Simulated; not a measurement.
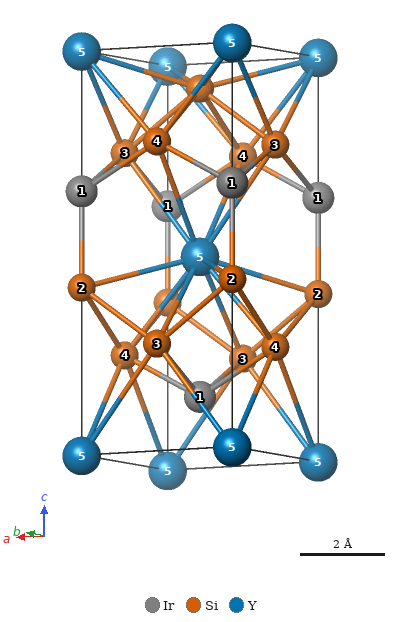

**Figure 1.** The input geometry (ball-and-stick view of the cell 2 times as large as that of the calculation, set on its symmetry axes, seen at an oblique angle; atoms are numbered from 1 in the order of the input). An atom can appear more than once, as a periodic image.

## YIrSi3: density-of-states calculation (part 1 of 2)

- system: YIrSi3 (I4mm, 5 atoms in the cell)
- method: DFT HISS, scalar-relativistic, plane waves, PAW, no spin polarisation

The structure derives from a Materials Project entry. Figures and captions count atoms from 1; the log counts them from 0 in places.

Input file
```yaml
crystal:
  lattice:
    - [-2.0877424896, 2.0877424896, 4.8928644165]
    - [2.0877424896, -2.0877424896, 4.8928644165]
    - [2.0877424896, 2.0877424896, -4.8928644165]
  atoms:
    - { symbol: Ir, position: [0.6519480257, 0.6519480257, 0.0] }
    - { symbol: Si, position: [0.414075736, 0.414075736, 0.0] }
    - { symbol: Si, position: [0.265034857, 0.765034857, 0.5] }
    - { symbol: Si, position: [0.765034857, 0.265034857, 0.5] }
    - { symbol: "Y", position: [0.9979075243, 0.9979075243, 0.0] }
basis:
  ecutwfc: 420
  ecutrho_ratio: 4
kpoints:
  mp_grid: { grid: [6, 6, 6] }
hamiltonian:
  xc: hiss
scf:
  occupations: { method: gaussian, width: 0.05 }
  n_extra_bands: 13
  exx: { singularity: none }
output:
  forces: true
  stress: true
  eigenvalues: true
  populations: true
  dos: { projected: true, de: 0.02 }
  write_density: true
  write_potential: true
  elf: true
  volumetric_format: npy
```

Run on 4 threads of Arm Neoverse V1, 24 GiB of memory available, shared host.

Launched with:
```bash
dft run input.yaml --threads 4 --pin off --max-ram 8192MiB --backend cpu --events-out ev --progress --plain --runs-dir out
```

What the program printed
```
Warning: output.stress: scf.convergence.dr2_threshold = 1e-7 eV (the SCF's general default) is looser than the 5e-10 eV advised for a printed stress (1e-10 eV for each atom of the cell: 5). What an SCF threshold leaves in a stress goes as its square root, and in the free energy as the threshold itself, and one threshold admits the most on a small cell: of the crystals measured, under no hybrid functional and no lock of the moments, on runs that ended without the residual-converged pass, on stresses that held no estimate of that error, the worst erred by over 100 MPa in a component at 1e-7 eV an atom and by under 5 at 1e-10. Set scf.convergence.dr2_threshold to 5e-10 eV or tighter. The threshold is an SCF's pass mark: one that does not reach it within its budget of iterations ends unconverged, or closes short of it on a stop that the run arms, and scf.convergence.dr2_threshold's page says what that costs each kind of run
Warning: output.stress: scf.exx.energy_threshold = 1e-6 eV is looser than the 5e-8 eV advised for a stress under a hybrid functional (1e-8 eV for each atom of the cell: 5). Every SCF of the exchange loop can meet its threshold on dr2 while the loop round them stops early: no threshold on dr2 bounds what that leaves in the stress. Set scf.exx.energy_threshold to 5e-8 eV or tighter. The threshold is the loop's pass mark: a loop that does not reach it within its budget of cycles ends unconverged, and scf.exx.energy_threshold's page has the law
scf.n_extra_bands = 13 over 20 filled bands (N_el = 40.0): the run solves 33 bands
Engine: dft, aarch64-unknown-linux-gnu
Pseudopotentials: kind: paw
Pseudopotential: Ir, paw, valence charge 17, recommended cutoff 420 eV (normal), Ir.paw
Pseudopotential: Si, paw, valence charge 4, recommended cutoff 420 eV (normal), Si.paw
Pseudopotential: Y, paw, valence charge 11, recommended cutoff 420 eV (normal), Y.paw
Functional definition: HISS
  parameter a = 0.6
  parameter omega_sr = 0.84/bohr
  parameter omega_lr = 0.20/bohr
  exchange = wpbe_x - a*(pbe_x_sr(omega_lr) - pbe_x_sr(omega_sr)) + a*(exact_x_sr(omega_lr) - exact_x_sr(omega_sr))
  correlation = pbe_c
Crystal: 5 atoms, lattice volume = 85.305 Å³
Basis set: ecut = 420 eV, 1661 PW (Γ), exchange–correlation on 80×80×80 points (8 copies of the dense FFT grid, shifted against one another)
Bands: 33, of which v1, the nominal top of the filled ones, is band 20 counted from 1 (19 counted from 0)
Symmetry: 8 space group operations
Space group: I4mm (ITA 107), of the structure as read, at distance tolerance 4.4e-5 Å
k-points: 30 of 216 (time reversal used)
Non-local potential: Ir, projectors of the file, l = 0: 3, l = 1: 2, l = 2: 2, l = 3: 1
Non-local potential: Si, projectors of the file, l = 0: 2, l = 1: 2, l = 2: 2
Non-local potential: Y, projectors of the file, l = 0: 3, l = 1: 2, l = 2: 2, l = 3: 1
PAW form: soft (Blöchl's): semilocal exchange-correlation on the pseudo side does not see the compensation charge
PAW frozen core: Ir, regenerated for the run's functional, and the local potential with it (the file was generated under x = pbe(κ = 0.804, μ = 0.2195149727645171), c = pbe(β = 0.06672455060314922))
PAW frozen core: Si, regenerated for the run's functional, and the local potential with it (the file was generated under x = pbe(κ = 0.804, μ = 0.2195149727645171), c = pbe(β = 0.06672455060314922))
PAW frozen core: Y, regenerated for the run's functional, and the local potential with it (the file was generated under x = pbe(κ = 0.804, μ = 0.2195149727645171), c = pbe(β = 0.06672455060314922))
PAW one-centre angular grid: Ir, 590 points (default); XC on 64 Gauss nodes
PAW one-centre angular grid: Si, 110 points (default); XC on 64 Gauss nodes
PAW one-centre angular grid: Y, 590 points (default); XC on 64 Gauss nodes
Initial density: superposition of atomic densities (neutral atoms: chi_scale 0, normalization atom), corrected by the library's trained network
Initial wavefunctions: pseudopotential atomic-orbital guess
Functional: x = wpbeh, c = pbe(β = 0.06672455060314922), warm-up for x = wpbeh + 0.6 (exact − pbe) at middle range (ω = 1.5873699446856468 to 0.37794522492515403 Å⁻¹), c = pbe(β = 0.06672455060314922)
SCF iter   1: F=—  HF=-17684.910551 eV  |F-HF|=—  |Δ(HF+E_count)|=         —  Δρ=5.87e-3  dr2=5.20e-2  ethr=1.77e-3  ⟨swp⟩=7.7  Hψ=4378  notcnv=0
preconditioner: auto → Kerker (q_TF=auto, 2.405 Å⁻¹)  [metal: Δε(μ)=0.013 eV  Ē_g=9.221 eV  σ=0.050 eV  W_gap=0.14  n_scr=14 (ndim 8)  ℏωp=19.7 eV  f_vac=0.000  D(μ)=2.90/eV (n_scr^D=22)]
SCF iter   2: F=—  HF=-17684.905626 eV  |F-HF|=—  |Δ(HF+E_count)|=   4.93e-3  Δρ=3.18e-3  dr2=1.74e-2  ethr=1.30e-4  ⟨swp⟩=3.6  Hψ=1850  notcnv=0  defer=42
iter 3 solved again at ethr=1.35e-6 eV; its pass at ethr=4.34e-5 eV (dr2=5.39e-4 eV) is discarded
SCF iter   3: F=—  HF=-17684.903118 eV  |F-HF|=—  |Δ(HF+E_count)|=   2.51e-3  Δρ=4.88e-4  dr2=5.39e-4  ethr=1.35e-6  ⟨swp⟩=3.1  Hψ=3674  notcnv=0  defer=3
SCF iter   4: F=—  HF=-17684.902996 eV  |F-HF|=—  |Δ(HF+E_count)|=   1.22e-4  Δρ=1.06e-4  dr2=1.56e-5  ethr=1.35e-6  ⟨swp⟩=3.0  Hψ=1687  notcnv=0  defer=2
SCF iter   5: F=—  HF=-17684.902996 eV  |F-HF|=—  |Δ(HF+E_count)|=   1.83e-7  Δρ=3.20e-5  dr2=1.32e-6  ethr=3.91e-8  ⟨swp⟩=3.4  Hψ=1910  notcnv=0  defer=1
SCF iter   6: F=—  HF=-17684.902996 eV  |F-HF|=—  |Δ(HF+E_count)|=   8.43e-8  Δρ=7.42e-6  dr2=7.97e-8  ethr=3.29e-9  ⟨swp⟩=3.0  Hψ=1659  notcnv=0
SCF iter   7: F=—  HF=-17684.902996 eV  |F-HF|=—  |Δ(HF+E_count)|=   3.04e-9  Δρ=1.57e-6  dr2=2.67e-9  ethr=1.99e-10  ⟨swp⟩=3.1  Hψ=1912  notcnv=0
SCF iter   8: F=-17684.902996 eV  HF=-17684.902996 eV  |F-HF|=2.18e-11  |Δ(HF+E_count)|=  2.07e-10  Δρ=3.80e-7  dr2=1.73e-10  ethr=6.68e-12  ⟨swp⟩=3.0  Hψ=1761  notcnv=0
SCF 1 converged in 8 iterations: F = -17684.902996 eV  dr2 = 1.73e-10
  greatest PAW one-centre occupation: 1.000 electrons in one spin orbital (limit 2), on the Ir atom at site 0 (counted from 0), in its partial waves of l = 0
Initial density: handed on by an earlier stage of this run
Initial wavefunctions: those handed on with the density
Functional: x = wpbeh + 0.6 (exact − pbe) at middle range (ω = 1.5873699446856468 to 0.37794522492515403 Å⁻¹), c = pbe(β = 0.06672455060314922)
Exchange kernel: α = 0.0000 at short range, 0.6000 at middle range (ω = 1.5874, 0.3779 Å⁻¹), several ranges, finite q→0 limit: no correction, no radius, q-mesh 6×6×6, nearest image of the exchange supercell L = 25.05 Å, pair-density grid 24×24×24, without the augmentation charges, whose exchange is taken in its separable form by FFT convolution over the k-point mesh (sized by the pseudopotential files, 32×32×24 at the most), smooth part of the exact exchange by density-matrix convolution
Frozen-core exchange: fock
iter 1 solved again at ethr=9.66e-4 eV; its pass at ethr=1.00e-1 eV (dr2=3.86e-1 eV) is discarded
SCF iter   1: F=—  HF=-17692.454406 eV  |F-HF|=—  |Δ(HF+E_count)|=         —  Δρ=1.26e-2  dr2=4.33e-1  ethr=9.66e-4  ⟨swp⟩=3.1  Hψ=4154  notcnv=0
preconditioner: auto → Kerker (q_TF=auto, 2.405 Å⁻¹)  [metal: Δε(μ)=0.023 eV  Ē_g=11.417 eV  σ=0.050 eV  W_gap=0.25  n_scr=14 (ndim 8)  ℏωp=19.7 eV  f_vac=0.000  D(μ)=2.07/eV (n_scr^D=10)]
SCF iter   2: F=—  HF=-17692.377163 eV  |F-HF|=—  |Δ(HF+E_count)|=   7.72e-2  Δρ=5.87e-3  dr2=7.40e-2  ethr=9.66e-4  ⟨swp⟩=2.1  Hψ=1982  notcnv=0
SCF iter   3: F=—  HF=-17692.356435 eV  |F-HF|=—  |Δ(HF+E_count)|=   2.07e-2  Δρ=2.50e-3  dr2=1.71e-2  ethr=1.66e-4  ⟨swp⟩=2.9  Hψ=2098  notcnv=0
SCF iter   4: F=—  HF=-17692.380012 eV  |F-HF|=—  |Δ(HF+E_count)|=   2.36e-2  Δρ=1.48e-3  dr2=5.10e-3  ethr=2.84e-5  ⟨swp⟩=3.2  Hψ=2148  notcnv=0
SCF iter   5: F=—  HF=-17692.378680 eV  |F-HF|=—  |Δ(HF+E_count)|=   1.33e-3  Δρ=3.42e-4  dr2=2.18e-4  ethr=1.08e-5  ⟨swp⟩=2.2  Hψ=1674  notcnv=0
SCF iter   6: F=—  HF=-17692.379327 eV  |F-HF|=—  |Δ(HF+E_count)|=   6.48e-4  Δρ=2.63e-4  dr2=1.02e-4  ethr=2.48e-7  ⟨swp⟩=4.0  Hψ=2229  notcnv=0
SCF iter   7: F=-17692.379299 eV  HF=-17692.379303 eV  |F-HF|=4.11e-6  |Δ(HF+E_count)|=   2.39e-5  Δρ=5.48e-5  dr2=1.13e-5  ethr=2.29e-7  ⟨swp⟩=2.1  Hψ=1614  notcnv=0  defer=2
SCF 2 stopped early in 7 iterations: F = -17692.379299 eV  dr2 = 1.13e-5
  Residual-converged pass: ⟨swp⟩=4.0  Hψ=2537  notcnv=0  max |occ|·‖R‖ = 6.1e-6 eV (tolerance 6.7e-6 eV)  dr2=1.12e-5  dr2_onsite=9.33e-8  max |Δocc| = 1.3e-7
  greatest PAW one-centre occupation: 1.000 electrons in one spin orbital (limit 2), on the Ir atom at site 0 (counted from 0), in its partial waves of l = 1
hybrid outer 1: dexx = +3.225e-2 eV, tail = 3.42e-5 eV
Exchange kernel: α = 0.0000 at short range, 0.6000 at middle range (ω = 1.5874, 0.3779 Å⁻¹), several ranges, finite q→0 limit: no correction, no radius, q-mesh 6×6×6, nearest image of the exchange supercell L = 25.05 Å, pair-density grid 24×24×24, without the augmentation charges, whose exchange is taken in its separable form by FFT convolution over the k-point mesh (sized by the pseudopotential files, 32×32×24 at the most), smooth part of the exact exchange by density-matrix convolution
Frozen-core exchange: fock
SCF iter   1: F=—  HF=-17692.379278 eV  |F-HF|=—  |Δ(HF+E_count)|=         —  Δρ=5.96e-5  dr2=4.78e-6  ethr=4.28e-7  ⟨swp⟩=5.8  Hψ=2913  notcnv=0
preconditioner: auto → Kerker (q_TF=auto, 2.405 Å⁻¹)  [metal: Δε(μ)=0.034 eV  Ē_g=11.239 eV  σ=0.050 eV  W_gap=0.37  n_scr=14 (ndim 8)  ℏωp=19.7 eV  f_vac=0.000  D(μ)=2.18/eV (n_scr^D=14)]
SCF iter   2: F=—  HF=-17692.379277 eV  |F-HF|=—  |Δ(HF+E_count)|=   9.15e-7  Δρ=2.13e-5  dr2=8.43e-7  ethr=8.88e-9  ⟨swp⟩=3.0  Hψ=1658  notcnv=0
SCF iter   3: F=—  HF=-17692.379279 eV  |F-HF|=—  |Δ(HF+E_count)|=   2.01e-6  Δρ=1.53e-5  dr2=2.37e-7  ethr=7.19e-10  ⟨swp⟩=4.0  Hψ=2192  notcnv=0  defer=4
SCF iter   4: F=—  HF=-17692.379279 eV  |F-HF|=—  |Δ(HF+E_count)|=   1.62e-7  Δρ=8.95e-6  dr2=9.09e-8  ethr=4.13e-10  ⟨swp⟩=3.9  Hψ=1904  notcnv=0  defer=6
SCF iter   5: F=—  HF=-17692.379279 eV  |F-HF|=—  |Δ(HF+E_count)|=   1.20e-8  Δρ=1.87e-6  dr2=6.55e-9  ethr=2.11e-10  ⟨swp⟩=3.6  Hψ=1996  notcnv=0  defer=4
SCF iter   6: F=-17692.379279 eV  HF=-17692.379279 eV  |F-HF|=1.04e-9  |Δ(HF+E_count)|=   2.84e-9  Δρ=8.15e-7  dr2=1.21e-9  ethr=1.16e-11  ⟨swp⟩=4.1  Hψ=2503  notcnv=0  defer=7
SCF 3 converged in 6 iterations: F = -17692.379279 eV  dr2 = 1.21e-9
  Residual-converged pass: ⟨swp⟩=3.0  Hψ=2080  notcnv=0  max |occ|·‖R‖ = 2.6e-7 eV (tolerance 2.7e-7 eV)  dr2=1.22e-9  dr2_onsite=2.10e-11  max |Δocc| = 2.5e-12
```

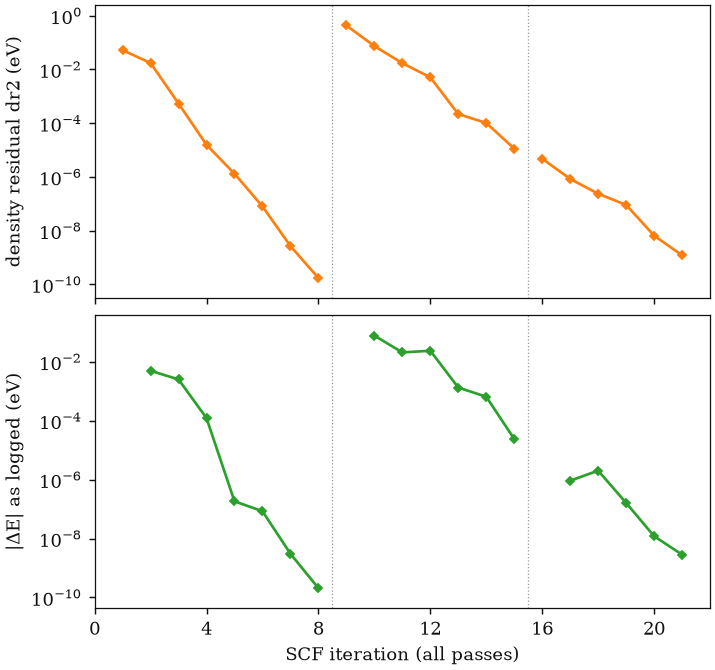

**Figure 2.** Convergence of the self-consistent field: density residual dr2 and size of the energy change against the SCF iteration. The run starts with a semilocal functional; after that each stretch between dotted lines is one SCF of the hybrid functional between two exact rebuilds of the exchange operator by the outer loop. Early passes are stopped at a loose threshold. The passes take 8, 7 and 6 iterations.

The HISS single point behind this (5 atoms in its input) needed 89 s on 4 threads of Arm Neoverse V1. The machine was shared, so the time is rough. The program was a development build.
